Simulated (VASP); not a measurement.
# Te2Pt (Moncheite) with PBE + D3(BJ): from relaxation to properties

Aim: relax Te2Pt (Moncheite) with PBE + D3(BJ), compute its properties on that cell and hold them against experiment. The steps: full relaxation (PBE + D3(BJ)), single point with fields (PBE + D3(BJ)), bands along the symmetry lines (PBE + D3(BJ)), total and projected DOS (PBE + D3(BJ)), vibrations at Γ (PBE + D3(BJ)), core levels (PBE + D3(BJ)) and bands along the symmetry lines (PBE + D3(BJ) + SOC). The start is a cell from a database of measured crystal structures.

Method: PBE with D3(BJ); plane waves and PAW (Te, Pt), in the first sound run; inputs show where later runs differ, in VASP 6.6.1.

Experimental background.

For PtTe2, trigonal 1T (CdI2 type) (flux-grown single crystal), “New three-dimensional dispersion in the type-II Dirac semimetals PtTe2 and PdTe2 revealed through Angle Resolved Photoemission Spectroscopy” (2024, arxiv:2312.15371) quotes earlier work: lattice constant a (a = b) 4.025 Å; lattice constant c 5.224 Å.

For PtTe2, 1T, CdI2-type trigonal (self-flux grown single crystal; value given as approximate, 300 K), “Lorentz-violating type-II Dirac fermions in transition metal dichalcogenide PtTe2” (2016, arxiv:1607.03643) gives, by Raman spectroscopy: Raman mode (Eg) about 110 cm⁻¹; Raman mode (A1g) 157 cm⁻¹.

The database entry behind the starting cell differs from later determinations by our own check (about 0.4 % short, ideal inner coordinate), so it need not match the best structure at ambient conditions.

## 1. The starting structure

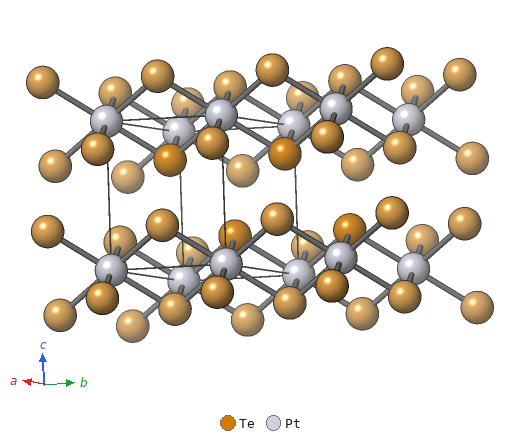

The starting structure, seen from a free direction (tellurium orange, platinum light grey). 1×2×1 cells are drawn. Some periodic images of atoms are drawn too.

## 2. Full relaxation (PBE + D3(BJ))

Properties are meant for the cell that this level of theory prefers, so cell and atoms are relaxed first (ISIF = 3) until forces and stress are small; EDIFFG sets the threshold. PBE, the usual starting point, adds the gradient of the density. A dispersion term adds the long-range attraction that semilocal functionals lack. D3 with Becke-Johnson damping keeps a finite attraction at short range.

File INCAR:

```
SYSTEM = Te2Pt
PREC = Accurate
ENCUT = 400
EDIFF = 1E-06
NELM = 100
ISMEAR = 0
SIGMA = 0.05
LREAL = .FALSE.
ALGO = Normal
GGA = PE
IVDW = 12
NBANDS = 17
LORBIT = 11
LWAVE = .FALSE.
LCHARG = .FALSE.
KPAR = 2
IBRION = 2
NSW = 60
ISIF = 3
EDIFFG = -0.01
```

File POSCAR:

```
Te2Pt
1.0
    4.0100000000      0.0000000000      0.0000000000
   -2.0050000000      3.4727618692      0.0000000000
    0.0000000000      0.0000000000      5.2010000000
Te Pt
2 1
Direct
    0.3333333333      0.6666666667      0.2500000000
    0.6666666667      0.3333333333      0.7500000000
    0.0000000000      0.0000000000      0.0000000000
```

File KPOINTS:

```
Automatic mesh
0
Gamma
6 6 4
0 0 0
```

The projector-augmented-wave data sets are Te and Pt (PBE family, release 64).

Run with:

```sh
$ mpirun -np 2 vasp_std
```

The program printed:

```text
[banner, memory and clock lines left out]
running    2 mpi-ranks, on    1 nodes
 distrk:  each k-point on    1 cores,    2 groups
 distr:  one band on    1 cores,    1 groups

 POSCAR found type information on POSCAR TePt
 POSCAR found :  2 types and       3 ions
 LDA part: xc-table for (Slater+PW92), standard interpolation
 POSCAR, INCAR and KPOINTS ok, starting setup
 FFT: planning ... GRIDC
 FFT: planning ... GRID_SOFT
 FFT: planning ... GRID
 WAVECAR not read
 entering main loop
       N       E                     dE             d eps       ncg     rms          rms(c)
DAV:   1     0.846062895524E+02    0.84606E+02   -0.81709E+03   856   0.885E+02
DAV:   2    -0.108127636112E+02   -0.95419E+02   -0.93308E+02  1050   0.177E+02
DAV:   3    -0.137953104461E+02   -0.29825E+01   -0.29707E+01   972   0.332E+01
DAV:   4    -0.138333144998E+02   -0.38004E-01   -0.37996E-01  1170   0.400E+00
DAV:   5    -0.138337182061E+02   -0.40371E-03   -0.40370E-03  1007   0.329E-01    0.142E+01
DAV:   6    -0.135382703518E+02    0.29545E+00   -0.21979E+00   861   0.127E+01    0.911E+00
DAV:   7    -0.134488751430E+02    0.89395E-01   -0.52451E-01   843   0.679E+00    0.387E+00
DAV:   8    -0.134216613365E+02    0.27214E-01   -0.64686E-02   894   0.225E+00    0.762E-01
DAV:   9    -0.134206175383E+02    0.10438E-02   -0.88252E-03   916   0.766E-01    0.236E-01
DAV:  10    -0.134207449130E+02   -0.12737E-03   -0.77746E-04   962   0.183E-01    0.100E-01
DAV:  11    -0.134207493962E+02   -0.44832E-05   -0.50985E-05  1009   0.529E-02    0.740E-02
DAV:  12    -0.134207468368E+02    0.25594E-05   -0.51345E-06   895   0.176E-02    0.380E-02
DAV:  13    -0.134207464486E+02    0.38826E-06   -0.73178E-06   863   0.202E-02
   1 F= -.15114012E+02 E0= -.15113605E+02  d E =-.151140E+02
 curvature:   0.00 expect dE= 0.000E+00 dE for cont linesearch  0.000E+00
 trial: gam= 0.00000 g(F)=  0.112E+00 g(S)=  0.213E+00 ort = 0.000E+00 (trialstep = 0.100E+01)
 search vector abs. value=  0.325E+00
 bond charge predicted
       N       E                     dE             d eps       ncg     rms          rms(c)
DAV:   1    -0.150482073649E+02   -0.16275E+01   -0.28315E+01   850   0.412E+01    0.898E+00
DAV:   2    -0.138823414812E+02    0.11659E+01   -0.68222E+00   854   0.256E+01    0.579E+00
DAV:   3    -0.135714294617E+02    0.31091E+00   -0.96026E-01   835   0.857E+00    0.327E+00
DAV:   4    -0.135310704233E+02    0.40359E-01   -0.87142E-02   854   0.175E+00    0.209E+00
DAV:   5    -0.135106860136E+02    0.20384E-01   -0.57293E-02   876   0.144E+00    0.117E+00
DAV:   6    -0.135096501811E+02    0.10358E-02   -0.11055E-02   930   0.891E-01    0.604E-01
DAV:   7    -0.135096227797E+02    0.27401E-04   -0.10519E-03   905   0.224E-01    0.310E-01
DAV:   8    -0.135095670218E+02    0.55758E-04   -0.12238E-04   862   0.734E-02    0.180E-01
DAV:   9    -0.135095640807E+02    0.29412E-05   -0.17955E-05   966   0.233E-02    0.445E-02
DAV:  10    -0.135095635632E+02    0.51743E-06   -0.16457E-06   615   0.105E-02
   2 F= -.15044005E+02 E0= -.15043085E+02  d E =0.700070E-01
[... from here on, the cycles between the ionic steps are left out ...]
   3 F= -.15174906E+02 E0= -.15174400E+02  d E =-.608941E-01
   4 F= -.15174934E+02 E0= -.15174432E+02  d E =-.609220E-01
   5 F= -.15189832E+02 E0= -.15189377E+02  d E =-.148978E-01
   6 F= -.15200885E+02 E0= -.15200382E+02  d E =-.259510E-01
   7 F= -.15201049E+02 E0= -.15200607E+02  d E =-.261147E-01
   8 F= -.15203555E+02 E0= -.15203079E+02  d E =-.250577E-02
   9 F= -.15203580E+02 E0= -.15203100E+02  d E =-.253115E-02
  10 F= -.15204833E+02 E0= -.15204369E+02  d E =-.125277E-02
  11 F= -.15204854E+02 E0= -.15204387E+02  d E =-.127358E-02
  12 F= -.15204853E+02 E0= -.15204387E+02  d E =-.127348E-02
  13 F= -.15204913E+02 E0= -.15204463E+02  d E =-.599536E-04
  14 F= -.15204931E+02 E0= -.15204494E+02  d E =-.772948E-04
  15 F= -.15204942E+02 E0= -.15204515E+02  d E =-.112122E-04
 trial-energy change:   -0.000011  1 .order   -0.000007   -0.000043    0.000030
 step:   0.5933(harm=  0.5209)  dis= 0.00071  next Energy=   -15.204947 (dE=-0.160E-04)
 bond charge predicted
       N       E                     dE             d eps       ncg     rms          rms(c)
DAV:   1    -0.135122499497E+02   -0.36552E-03   -0.22129E-04   859   0.106E-01    0.193E-02
DAV:   2    -0.135122437549E+02    0.61948E-05   -0.48100E-05   889   0.622E-02    0.109E-02
DAV:   3    -0.135122418215E+02    0.19334E-05   -0.54161E-06   827   0.216E-02    0.754E-03
DAV:   4    -0.135122412301E+02    0.59138E-06   -0.65232E-07   408   0.432E-03
  16 F= -.15204947E+02 E0= -.15204516E+02  d E =-.161167E-04
 curvature:  -0.37 expect dE=-0.632E-05 dE for cont linesearch -0.676E-06
 trial: gam= 0.00000 g(F)=  0.123E-06 g(S)=  0.171E-04 ort =-0.115E-04 (trialstep = 0.824E+00)
 search vector abs. value=  0.173E-04
 reached required accuracy - stopping structural energy minimisation
```

Elapsed: 37 s, on 2 MPI ranks of AMD EPYC 9R45, shared host; peak memory 0.34 GiB; 72 s of CPU time.

Lines that name or quote the potential files are left out of all logs, and their timing lines are given in words.

OUTCAR, selected parts (step 2):

```text
ion  position               nearest neighbor table
   1  0.333  0.667  0.250-   3 2.66   3 2.66   3 2.66   2 3.48   2 3.48   2 3.48   2 3.48   2 3.48
                             2 3.48
   2  0.667  0.333  0.750-   3 2.66   3 2.66   3 2.66   1 3.48   1 3.48   1 3.48   1 3.48   1 3.48
                             1 3.48
   3  0.000  0.000  0.000-   1 2.66   2 2.66   2 2.66   1 2.66   2 2.66   1 2.66

  LATTYP: Found a hexagonal cell.
 ALAT       =     4.0100000000
 C/A-ratio  =     1.2970074813

 Subroutine GETGRP returns: Found 12 space group operations
 (whereof 12 operations were pure point group operations)

The static configuration has the point symmetry D_3d.

 Found     24 irreducible k-points:

   k-points           NKPTS =     24   k-points in BZ     NKDIM =     24   number of bands    NBANDS=     17

   dimension x,y,z NGX =    28 NGY =   28 NGZ =   36
   dimension x,y,z NGXF=    56 NGYF=   56 NGZF=   72

   ENCUT  =  400.0 eV  29.40 Ry    5.42 a.u.   6.54  6.54  8.48*2*pi/ulx,y,z

   NELECT =      22.0000    total number of electrons

 k-points in reciprocal lattice and weights: Automatic mesh
   0.00000000  0.00000000  0.00000000       0.007
   0.16666667  0.00000000  0.00000000       0.042
   0.33333333  0.00000000  0.00000000       0.042
   0.50000000  0.00000000  0.00000000       0.021
   0.16666667  0.16666667  0.00000000       0.042
   0.33333333  0.16666667  0.00000000       0.083
   0.33333333  0.33333333  0.00000000       0.014
   0.00000000  0.00000000  0.25000000       0.014
   0.16666667  0.00000000  0.25000000       0.042
[...]
0.33333333  0.16666667  0.50000000       0.083
   0.33333333  0.33333333  0.50000000       0.014

 Edisp (eV)   -1.69306

 average (electrostatic) potential at core
       1 -86.4654       2 -86.4654       3 -65.9572

 E-fermi :   8.8349

 k-point     1 :       0.0000    0.0000    0.0000
  band No.  band energies     occupation
    ...
      6       5.1058      2.00000
      7       5.1058      2.00000
      8       6.1594      2.00000
      9       8.3427      2.00000
     10       8.3427      2.00000
     11       9.6449      0.00000
     12       9.6449      0.00000
     13      10.4202      0.00000
     14      11.4349      0.00000
     15      13.0348      0.00000
    ...

 k-point     2 :       0.1667    0.0000    0.0000
  band No.  band energies     occupation
    ...
      7       4.9831      2.00000
      8       5.7607      2.00000
      9       6.9669      2.00000
     10       7.5178      2.00000
     11       8.4732      2.00000
     12      10.3464      0.00000
     13      10.7501      0.00000
     14      12.7185      0.00000
     15      13.5915      0.00000
     16      15.1975      0.00000
    ...

 k-point     3 :       0.3333    0.0000    0.0000
  band No.  band energies     occupation
    ...
      7       4.8900      2.00000
      8       5.3415      2.00000
      9       6.2683      2.00000
     10       6.3393      2.00000
     11       6.9207      2.00000
     12       9.7001      0.00000
     13      11.1463      0.00000
     14      12.6746      0.00000
     15      14.3823      0.00000
     16      14.9170      0.00000
    ...

 Edisp (eV)   -1.69271

  Total       0.00959     0.00959     0.02969     0.00000     0.00000     0.00000
  in kB       0.21148     0.21148     0.65497     0.00000     0.00000     0.00000
  external pressure =        0.36 kB  Pullay stress =        0.00 kB

  energy-cutoff  :      400.00
  volume of cell :       72.64
      direct lattice vectors                 reciprocal lattice vectors
     4.045731631  0.000000000 -0.000000000     0.247174082  0.142706022  0.000000000
    -2.022865816  3.503706370  0.000000000    -0.000000000  0.285412045  0.000000000
     0.000000000 -0.000000000  5.124410122     0.000000000 -0.000000000  0.195144412

 POSITION                                       TOTAL-FORCE (eV/Angst)
 -----------------------------------------------------------------------------------
     -0.00000      2.33580      1.35958        -0.000000      0.000000     -0.001128
      2.02287      1.16790      3.76483         0.000000     -0.000000      0.001128
      0.00000     -0.00000      0.00000        -0.000000      0.000000      0.000000
 -----------------------------------------------------------------------------------
    total drift:                                0.000000      0.000000     -0.000000

  FREE ENERGIE OF THE ION-ELECTRON SYSTEM (eV)
  ---------------------------------------------------
  free  energy   TOTEN  =       -15.2049469035 eV

  energy  without entropy=      -15.2040859022  energy(sigma->0) =      -15.20451640

 reached required accuracy - stopping structural energy minimisation

 total charge
# of ion       s       p       d       tot
------------------------------------------
    1        1.397   1.860   0.073   3.331
    2        1.397   1.860   0.073   3.331
    3        0.671   0.628   8.092   9.391
--------------------------------------------------
tot          3.466   4.347   8.238  16.052

[... 3 further parts left out ...]
```

CONTCAR:

```
Te2Pt
   1.00000000000000
     4.0457316313397156    0.0000000000000000   -0.0000000000000000
    -2.0228658156698578    3.5037063696594766    0.0000000000000000
     0.0000000000000000   -0.0000000000000001    5.1244101219130371
  Te              Pt
     2     1
Direct
     0.3333333332999970    0.6666666667000030    0.2653140220766473
     0.6666666667000030    0.3333333332999970    0.7346859779233527
     0.0000000000000000    0.0000000000000000    0.0000000000000000
```

The k-mesh is coarse for a metal. The run keeps the 12 symmetry operations of its start, so it cannot find a distortion of lower symmetry.

The steps of the relaxation:

| step | energy less that of the first step (eV) | largest force (eV/Å) | pressure (GPa) | volume (Å³) |
| --- | --- | --- | --- | --- |
| 1 | 0.0000 | 1.0756 | 4.60 | 72.43 |
| 2 | 0.0700 | 0.4823 | -7.10 | 79.94 |
| 3 | -0.0609 | 0.3573 | -0.93 | 75.29 |
| 4 | -0.0609 | 0.3712 | -0.81 | 75.23 |
| 5 | -0.0758 | 0.2542 | -0.53 | 74.44 |
| 6 | -0.0869 | 0.0031 | 0.24 | 72.85 |
| 7 | -0.0870 | 0.0257 | 0.17 | 73.02 |
| 8 | -0.0895 | 0.0659 | -0.45 | 73.09 |
| 9 | -0.0896 | 0.0749 | -0.52 | 73.10 |
| 10 | -0.0908 | 0.0187 | 0.12 | 72.51 |
| 11 | -0.0908 | 0.0247 | 0.06 | 72.57 |
| 12 | -0.0908 | 0.0256 | 0.05 | 72.58 |
| 13 | -0.0909 | 0.0197 | -0.01 | 72.63 |
| 14 | -0.0909 | 0.0141 | -0.05 | 72.67 |
| 15 | -0.0909 | 0.0049 | 0.06 | 72.62 |
| 16 | -0.0909 | 0.0011 | 0.04 | 72.64 |

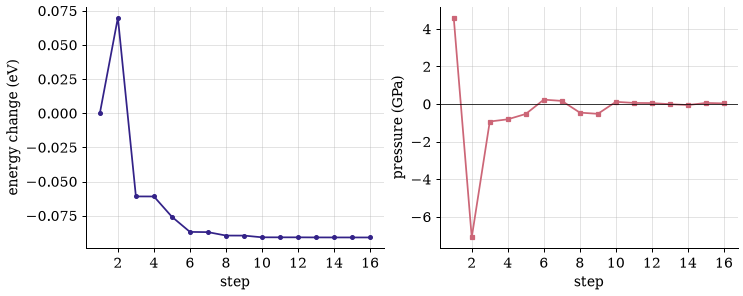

Energy and pressure along the relaxation.

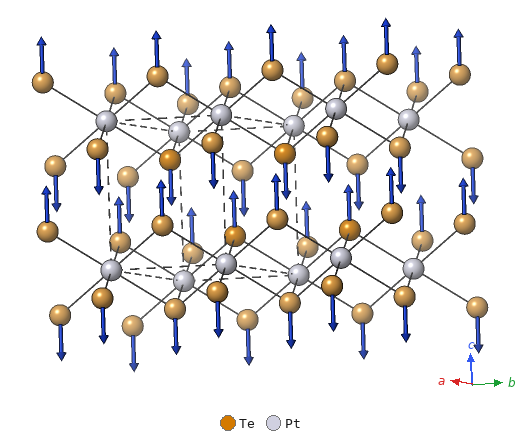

Displacements in the relaxation, exaggerated, measured against the changing cell; the longest in the cell stands for 0.08 Å. 1×2×1 cells are drawn. Some periodic images of atoms are drawn too.

| conventional cell, symmetrised | before | after | change |
| --- | --- | --- | --- |
| a (Å) | 4.010 | 4.046 | +0.9 % |
| b (Å) | 4.010 | 4.046 | +0.9 % |
| c (Å) | 5.201 | 5.124 | -1.5 % |
| volume (Å³/atom) | 24.14 | 24.21 | +0.3 % |

The atoms that moved most (Å, as changes of fractional coordinates times the final cell):

| atom | dx | dy | dz | length |
| --- | --- | --- | --- | --- |
| Te2 | 0.000 | 0.000 | -0.078 | 0.078 |
| Te1 | 0.000 | 0.000 | 0.078 | 0.078 |

The relaxed structure:

```xyz
3
Lattice="4.0457 0.0000 0.0000 -2.0229 3.5037 0.0000 0.0000 0.0000 5.1244" Properties=species:S:1:pos:R:3 pbc="T T T"
Te    0.0000    2.3358    1.3596
Te    2.0229    1.1679    3.7648
Pt    0.0000    0.0000    0.0000
```

Numbers from this step:

| Quantity | Value |
| --- | --- |
| electrons | 22 |
| bands | 17 |
| irreducible k-points | 24 |
| symmetry operations | 12 |
| free energy (TOTEN) | -15.20 eV |
| energy at zero smearing | -15.20 eV |
| Fermi energy | 8.835 eV |
| pressure | 0.03593 GPa |
| metallic | yes |
| SCF cycles over all ionic steps | 106 |

It ends with a largest force of 0.001 eV/Å and a pressure of 0.04 GPa. The volume lies +0.3 % from that of the database's start.

[end of part 1 of 4]

[Lines on the potential files, build, host, timing and source positions are cut from VASP's logs without a mark.]

[Logs are printed without paths, hosts, clocks, repeated set-up lines and the standing remarks that a program may print on its own settings, such as how far it seeks lower states.]

[Hosts, paths, dates, database ids (printed as entryN), source tags and the programs' standing remarks are cut or masked in the printed files.]

[A measured line is paired with the nearest computed mode of its activity, which favours agreement.]

[In band tables of VASP the shares of atoms and orbitals are scaled to a sum of 1 inside the atoms' spheres.]
